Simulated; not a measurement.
**C₂H₆GeO: trial inputs and their diagnosis**

3 inputs were typed for C₂H₆GeO. Each is run as it stands; the log then has to tell whether the result can be used.

Method: the settings change from run to run; program: unnamed code, Gaussian basis.

## 1. The geometry

The geometry comes from an earlier relaxation with PBE0-D4 in a triple-zeta def2 set; it is a stationary point, not always the lowest conformer.

10 atoms, charge 0, spin multiplicity 1.

Atoms are counted from 1 here; the program's logs count them from 0.

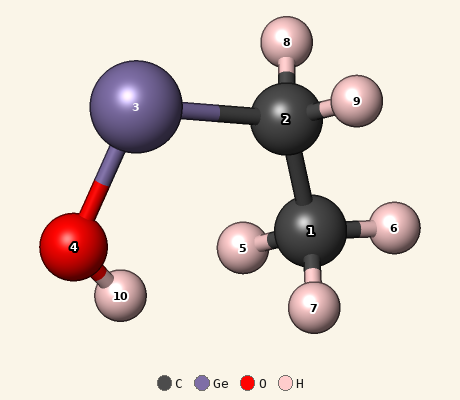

The structure; carbon dark grey, germanium purple, oxygen red, hydrogen pink; atoms are numbered from 1 in the order of the file.

## 2. Input 1

in.yaml

```yaml
crystal:
  periodic: [false, false, false]
  atoms:
    - {symbol: C, position_ang: [-0.824691, 0.531545, 0.018641]}
    - {symbol: C, position_ang: [-0.028724, -0.493784, 0.806867]}
    - {symbol: Ge, position_ang: [1.717510, -1.148652, 0.045372]}
    - {symbol: O, position_ang: [1.753181, -0.211377, -1.478112]}
    - {symbol: H, position_ang: [-1.110861, 0.152072, -0.967723]}
    - {symbol: H, position_ang: [-1.752040, 0.814592, 0.524718]}
    - {symbol: H, position_ang: [-0.257323, 1.455487, -0.133536]}
    - {symbol: H, position_ang: [-0.623451, -1.399412, 0.989479]}
    - {symbol: H, position_ang: [0.215086, -0.117687, 1.809958]}
    - {symbol: H, position_ang: [0.994413, 0.366015, -1.612662]}
basis:
  gaussian: {orbitals: LANL2DZ}
total_charge: 1
magnetization: {spin_polarized: true, initial_magnetization: 1}
hamiltonian: {xc: {name: PBE-QIDH}}
```

Launch:

```
$ dft run in.yaml --threads 4 --pin off --events-out ev --progress --plain --max-ram 10444MiB
```

What it wrote:

```text
Error: <dir> can't be read: No such file or directory (os error 2)
```

Run time: 0.05 s. Hardware: 4 threads of Intel Xeon 6975P-C, shared host.

Diagnosis: Nothing was computed: the input was turned down at the start. It says: «<dir> can't be read: No such file or directory (os error 2)» The basis set isn't in the library under that name. What to do: name a listed orbital basis. The input also asks for charge 1 and multiplicity 2, not those of the species named; set them back first.

## 3. Input 2

in.yaml

```yaml
crystal:
  periodic: [false, false, false]
  atoms:
    - {symbol: C, position_ang: [-0.838104, 0.582869, -0.010585]}
    - {symbol: C, position_ang: [0.010634, -0.481805, 0.757384]}
    - {symbol: Ge, position_ang: [1.776392, -1.133590, 0.125834]}
    - {symbol: O, position_ang: [1.723086, -0.207477, -1.497062]}
    - {symbol: H, position_ang: [-1.058069, 0.187771, -0.940510]}
    - {symbol: H, position_ang: [-1.736914, 0.807414, 0.488305]}
    - {symbol: H, position_ang: [-0.272809, 1.444176, -0.132962]}
    - {symbol: H, position_ang: [-0.597147, -1.388664, 0.955006]}
    - {symbol: H, position_ang: [0.248391, -0.121270, 1.856163]}
    - {symbol: H, position_ang: [1.027256, 0.377865, -1.574557]}
basis:
  gaussian: {orbitals: aug-cc-pVTZ}
total_charge: -1
magnetization: {spin_polarized: true, initial_magnetization: 1}
hamiltonian: {xc: {name: PBE1PBE}}
scf: {lower_state_search: off}
```

Same command.

What it wrote:

```text
Error: YAML parse error: error: line 18 column 19: hamiltonian.xc: no functional is named "PBE1PBE"; the names, which are not case-sensitive, are SVWN5, SPW92, PBE, PBE0, PBEsol, revPBE, revPBE0, RPBE, rPW86-PBE, HSE06, wPBEh, LC-wPBE, HISS, HF, BLYP, B3LYP, B3LYP5, BHLYP, CAM-B3LYP, r2SCAN, r2SCANh, r2SCAN0, r2SCAN50, B97, wB97, wB97X, wB97X-V, B97M-V, wB97M-V, B2PLYP, B2GP-PLYP, PBE0-DH, PBE-QIDH
  --> <input>:18:19
   |
16 | total_charge: -1
17 | magnetization: {spin_polarized: true, initial_magnetization: 1}
18 | hamiltonian: {xc: {name: PBE1PBE}}
   |                   ^ hamiltonian.xc: no functional is named "PBE1PBE"; the names, which are not case-sensitive, are SVWN5, SPW92, PBE, PBE0, PBEsol, revPBE, revPBE0, RPBE, rPW86-PBE, HSE06, wPBEh, LC-wPBE, HISS, HF, BLYP, B3LYP, B3LYP5, BHLYP, CAM-B3LYP, r2SCAN, r2SCANh, r2SCAN0, r2SCAN50, B97, wB97, wB97X, wB97X-V, B97M-V, wB97M-V, B2PLYP, B2GP-PLYP, PBE0-DH, PBE-QIDH
19 | scf: {lower_state_search: off}
   |
```

Run time: 0.05 s. Hardware: 4 threads of Intel Xeon 6975P-C, shared host.

**Diagnosis.** Refused before any calculation. The method's name isn't one that the program takes here. It also asks for charge -1 and multiplicity 2, another species or state than the molecule above. Its coordinates are also moved off the relaxed structure (shortest distance 0.91 Å, against 0.96 Å), and have to be restored too. Fix: name a functional that the program knows, and set charge and spin to those of the species named.

## 4. Input 3

in.yaml

```yaml
crystal:
  periodic: [false, false, false]
  atoms:
    - {symbol: C, position_ang: [-0.721900, 0.702610, 0.027874]}
    - {symbol: C, position_ang: [-0.013656, -0.513523, 0.834518]}
    - {symbol: Ge, position_ang: [1.649971, -1.054739, -0.045504]}
    - {symbol: O, position_ang: [1.972255, -0.174043, -1.530491]}
    - {symbol: H, position_ang: [-1.049864, 0.148068, -1.020543]}
    - {symbol: H, position_ang: [-1.793041, 0.941897, 0.494803]}
    - {symbol: H, position_ang: [-0.103190, 1.374870, -0.147078]}
    - {symbol: H, position_ang: [-0.567847, -1.273481, 1.134825]}
    - {symbol: H, position_ang: [0.412948, -0.110115, 1.813027]}
    - {symbol: H, position_ang: [1.062556, 0.414989, -1.733782]}
basis:
  gaussian: {orbitals: cc-pVDZ}
total_charge: 3
magnetization: {spin_polarized: true, initial_magnetization: 1}
hamiltonian: {xc: {name: SPW92}, pseudopotentials: {relativity: none}}
scf: {lower_state_search: light}
output: {forces: true}
```

Launched as before.

What it wrote (excerpt; [...] marks lines left out):

```text
Functional definition: SPW92
  name "SPW92"
  cite "Dirac, Proc. Camb. Phil. Soc. 26, 376 (1930) doi:10.1017/S0305004100016108"
  cite "Slater, Phys. Rev. 81, 385 (1951) doi:10.1103/PhysRev.81.385"
  cite "Perdew & Wang, Phys. Rev. B 45, 13244 (1992) doi:10.1103/PhysRevB.45.13244"
[...]
1218 factors; their error is unknown
[...]
mean field -60566.53160926 eV, -2225.7789831709 hartree, gradient 1.6e-5 eV, S^2 0.756575; 6 other end points of the search recorded, 0 dependent functions left out
[...]
reference -60566.53163954 eV, -2225.7789842836 hartree; 28, 27 occupied and 71, 72 virtual orbitals, 1218 factors
Total energy: -60566.53163954 eV, -2225.7789842836 hartree
Atom 0 at    -0.721900     0.702610     0.027874 Å, force    -4.266057    -9.943710     2.879787 eV/Å
Atom 1 at    -0.013656    -0.513523     0.834518 Å, force     0.079733     6.475409    -1.932012 eV/Å
Atom 2 at     1.649971    -1.054739    -0.045504 Å, force     0.592859     0.481336    -1.310809 eV/Å
Atom 3 at     1.972255    -0.174043    -1.530491 Å, force    -1.265959     0.728587    -0.076463 eV/Å
Atom 4 at    -1.049864     0.148068    -1.020543 Å, force    -1.049701     0.507577     0.608957 eV/Å
Atom 5 at    -1.793041     0.941897     0.494803 Å, force     0.170828    -0.297692    -0.309009 eV/Å
Atom 6 at    -0.103190     1.374870    -0.147078 Å, force     6.237534     7.973637    -1.976085 eV/Å
Atom 7 at    -0.567847    -1.273481     1.134825 Å, force    -3.469538    -5.338664     1.564838 eV/Å
Atom 8 at     0.412948    -0.110115     1.813027 Å, force     0.540561     0.619438     0.804351 eV/Å
Atom 9 at     1.062556     0.414989    -1.733782 Å, force     2.429740    -1.205919    -0.253556 eV/Å
Dipole moment:    -1.477518     0.563651     0.503659 e Å
```

Run time: 1.4 s. Hardware: 4 threads of Intel Xeon 6975P-C, shared host.

**Diagnosis.** It ended without an error, which proves nothing about the input. The charge is far from anything that the molecule holds. The typed spin has to follow the charge. Its coordinates are also moved off the relaxed structure (shortest distance 0.93 Å, against 0.96 Å), and have to be restored too. It asks for charge +3; the species has 0. Its energy belongs to another ion. To mend it, type the charge that the molecule really has.

## 5. How the tries ended

```
input                level      ended                                                    cause    time
    1     PBE-QIDH/LANL2DZ    refused       the basis set isn't in the library under that name  0.05 s
    2  PBE1PBE/aug-cc-pVTZ    refused  the method's name isn't one that the program takes here  0.05 s
    3        SPW92/cc-pVDZ  converged  the charge is far from anything that the molecule holds   1.4 s
```

**Reading.** 2 refused, 1 converged. A refusal costs next to no computing time. The dangerous case is the input that converges on a wrong geometry, charge, spin, basis or grid: often only a look at the input shows it.
